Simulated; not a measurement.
# C2H6 (ethane): BCCD(T)/def2-SVPD

Aim: the vertical ionisation energy of C2H6 (ethane) at BCCD(T)/def2-SVPD, from 2 runs. 

The calculation is run with an electronic-structure code.

38 further runs of the same task are left out: 6 that didn't finish, 32 set aside as unsound or not needed.

**What is known from experiment.**

Gas-phase NMR on pure $^{13}$C-enriched ethane at room temperature, extrapolated to zero density, gives absolute isotropic shieldings for $^{13}$C$_2$H$_6$ of $180.775 \pm 0.002$ ppm for carbon and $29.889 \pm 0.002$ ppm for hydrogen [1]. Both rest on adopted shieldings of liquid TMS, $186.37$ and $32.815$ ppm [1], so the absolute carbon scale is less certain than the quoted error suggests. The spin–spin couplings are $^1J(\mathrm{C,H}) = 124.98 \pm 0.03$ Hz, $^1J(\mathrm{C,C}) = 35.00 \pm 0.02$ Hz, $^2J(\mathrm{C,H}) = -4.79 \pm 0.02$ Hz and $^3J(\mathrm{H,H}) = 8.08 \pm 0.02$ Hz [1]. The last is an average over internal rotation, to be compared with a weighted mean of gauche and trans couplings. Earlier measurements quoted in the same paper differ from these couplings by up to about $0.6$ Hz [1].

The infrared bands come from ethane formed within ices, not from the gas. The CH$_3$ rock lies at $822$ cm$^{-1}$ in a UV-irradiated CH$_3$OH:CH$_4$ ice at 30 K [2]. In an ice grown from C$_2$H$_2$, CO and H on gold at 10 K, bands at $1371$ and $2882$ cm$^{-1}$ are assigned to $\nu_6$ and $\nu_5$ [3]. Ethane produced from acetic acid in xenon at 10 K absorbs at $2880$ and $2973$ cm$^{-1}$ [4]; the lower band agrees with the $\nu_5$ position to $2$ cm$^{-1}$. Against a static calculation at the equilibrium geometry, vibrational averaging lowers both shieldings, while the C–H stretching bands fall roughly $100$ cm$^{-1}$ or more below harmonic values, mostly through anharmonicity and only by about $10$ cm$^{-1}$ through the surroundings.

Sources

[1] "Gas-Phase Studies of NMR Shielding and Indirect Spin–Spin Coupling in 13C-Enriched Ethane and Ethylene" (2024, doi:10.3390/molecules29184460)
[2] "Formation rates of complex organics in UV irradiated CH3OH-rich ices I: Experiments" (2009, arXiv:0908.1169)
[3] "Formation of interstellar propanal and 1-propanol ice: a pathway involving solid-state CO hydrogenation" (2019, arXiv:1905.07801)
[4] "UV-photoprocessing of acetic acid (CH3COOH)-bearing interstellar ice analogs" (2023, arXiv:2312.01845)

This is context; the session makes no direct comparison.

## Step 1: Starting point

The species is C2H6 (8 atoms), meant as a singlet with charge 0. SMILES: `CC`. Geometry: relaxed at PBE0-D4/def2-TZVP.

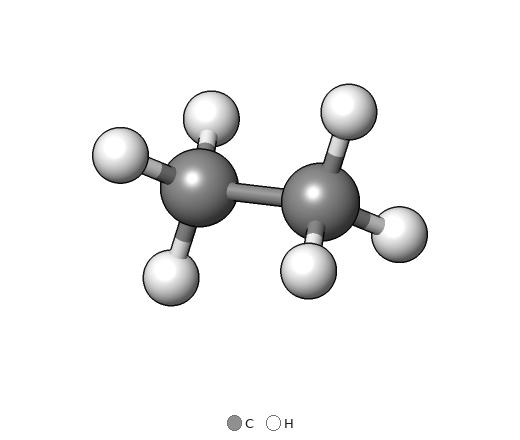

The structure, seen from a chosen angle (carbon grey, hydrogen white).

## Step 2: The energy at BCCD(T)/def2-SVPD

in.yaml reads:

```yaml
crystal:
  periodic: [false, false, false]
  atoms:
    - symbol: C
      position_ang: [-0.326800, 0.132200, -0.672500]
    - symbol: C
      position_ang: [0.326800, -0.132200, 0.672500]
    - symbol: H
      position_ang: [0.070500, -0.529600, -1.445900]
    - symbol: H
      position_ang: [-1.407100, -0.025700, -0.629000]
    - symbol: H
      position_ang: [-0.158600, 1.160200, -1.002400]
    - symbol: H
      position_ang: [-0.070400, 0.529600, 1.445900]
    - symbol: H
      position_ang: [1.407100, 0.025600, 0.628900]
    - symbol: H
      position_ang: [0.158500, -1.160100, 1.002500]
basis:
  gaussian: {orbitals: def2-SVPD}
correlation: {method: bccd_t, frozen_orbitals: {C: 1, H: 0}}
accuracy: high
scf: {omitted_lower_state_checks: [cluster_reference, increment]}
```

Launch:

```bash
$ dft run in.yaml --threads 1 --pin off --max-ram 3480MiB --events-out events.jsonl --progress --plain --runs-dir runs
```

The log of the run, shortened:

```text
Warning: RAYON_NUM_THREADS=1 ignored (pool sized by the plan → 1); use --threads N
Functional definition: HF
  name "HF"
[...]
1786 factors; integrals over basis functions are off by at most 3.2e-9 eV
[...]
mean field -2154.51532605 eV, -79.1769778493 hartree, gradient 1.7e-8 eV, S^2 0.000000; 0 other end points of the search recorded, 0 dependent functions left out
2 core orbitals not correlated: weight in the atoms' cores, before any rotation towards them, 1.000 or more for the frozen orbitals, at most 0.000 for the correlated occupied ones
reference -2154.51532605 eV, -79.1769778493 hartree; 7, 7 occupied and 79, 79 virtual orbitals, 1786 factors
second order -8.57098539 eV of doubles, -0.00000000 eV of singles
cycle   1  -9.28153884 eV  change   -7.1e-1 eV  update   5.7e-2
[...]
cycle  19  -9.54503087 eV  change   1.4e-10 eV  update  5.8e-10
perturbative correction -0.27404368 eV, -0.0100709195 hartree
Total energy: -2164.33440060 eV, -79.5378221835 hartree
Checks for a lower state left out: cluster_reference, increment
```

It took 23 s on 1 thread of Arm Neoverse N1, shared host; peak memory 0.7 GiB.

## Step 3: The doublet cation at the same level

in.yaml reads:

```yaml
crystal:
  periodic: [false, false, false]
  atoms:
    - {symbol: C, position_ang: [-0.326800, 0.132200, -0.672500]}
    - {symbol: C, position_ang: [0.326800, -0.132200, 0.672500]}
    - {symbol: H, position_ang: [0.070500, -0.529600, -1.445900]}
    - {symbol: H, position_ang: [-1.407100, -0.025700, -0.629000]}
    - {symbol: H, position_ang: [-0.158600, 1.160200, -1.002400]}
    - {symbol: H, position_ang: [-0.070400, 0.529600, 1.445900]}
    - {symbol: H, position_ang: [1.407100, 0.025600, 0.628900]}
    - {symbol: H, position_ang: [0.158500, -1.160100, 1.002500]}
basis:
  gaussian:
    orbitals: def2-SVPD
total_charge: 1
magnetization:
  spin_polarized: true
  initial_magnetization: 1
correlation:
  method: bccd_t
  frozen_orbitals: {C: 1, H: 0}
accuracy: high
scf:
  omitted_lower_state_checks: [cluster_reference, increment]
```

Launch:

```bash
$ dft run in.yaml --threads 1 --pin off --max-ram 3480MiB --events-out events.jsonl --progress --plain --runs-dir runs
```

The log of the run, shortened:

```text
Warning: RAYON_NUM_THREADS=1 ignored (pool sized by the plan → 1); use --threads N
[... 2 set-up lines as earlier in the session ...]
[...]
1786 factors; integrals over basis functions are off by at most 3.2e-9 eV
[...]
mean field -2142.39768078 eV, -78.7316625995 hartree, gradient 1.3e-8 eV, S^2 0.758030; 8 other end points of the search recorded, 0 dependent functions left out
2 core orbitals not correlated: weight in the atoms' cores, before any rotation towards them, 1.000 or more for the frozen orbitals, at most 0.000 for the correlated occupied ones
reference -2142.39768078 eV, -78.7316625995 hartree; 7, 6 occupied and 79, 80 virtual orbitals, 1786 factors
second order -7.46232129 eV of doubles, -0.00000000 eV of singles
cycle   1  -8.28902983 eV  change   -8.3e-1 eV  update   5.9e-2
[...]
cycle  36  -8.57253133 eV  change  -6.0e-10 eV  update   1.3e-9
perturbative correction -0.22972378 eV, -0.0084421932 hartree
Total energy: -2151.19993590 eV, -79.0551395086 hartree
Checks for a lower state left out: cluster_reference, increment
```

It took 1.7 min on 1 thread of Arm Neoverse N1, shared host; peak memory 1.4 GiB.

## Step 4: What came out

At BCCD(T)/def2-SVPD, 2 core orbitals frozen:

```
                                                   quantity         value
                                 singlet C2H6: total energy  -79.53782 Eh
  singlet C2H6: correlation energy (2 core orbitals frozen)    -360.8 mEh
                               singlet C2H6: (T) correction    -10.07 mEh
                               doublet cation: total energy  -79.05514 Eh
doublet cation: correlation energy (2 core orbitals frozen)    -323.5 mEh
                             doublet cation: (T) correction     -8.44 mEh
          doublet cation: ⟨S²⟩ of the reference determinant         0.758
         vertical ionisation energy (to the doublet cation)     13.134 eV
```

What this shows: The vertical ionisation energy comes to 13.13 eV (303 kcal/mol). The triples (singlet C2H6) make up 2.8 % of the correlation energy. The triples (doublet cation) make up 2.6 % of the correlation energy.
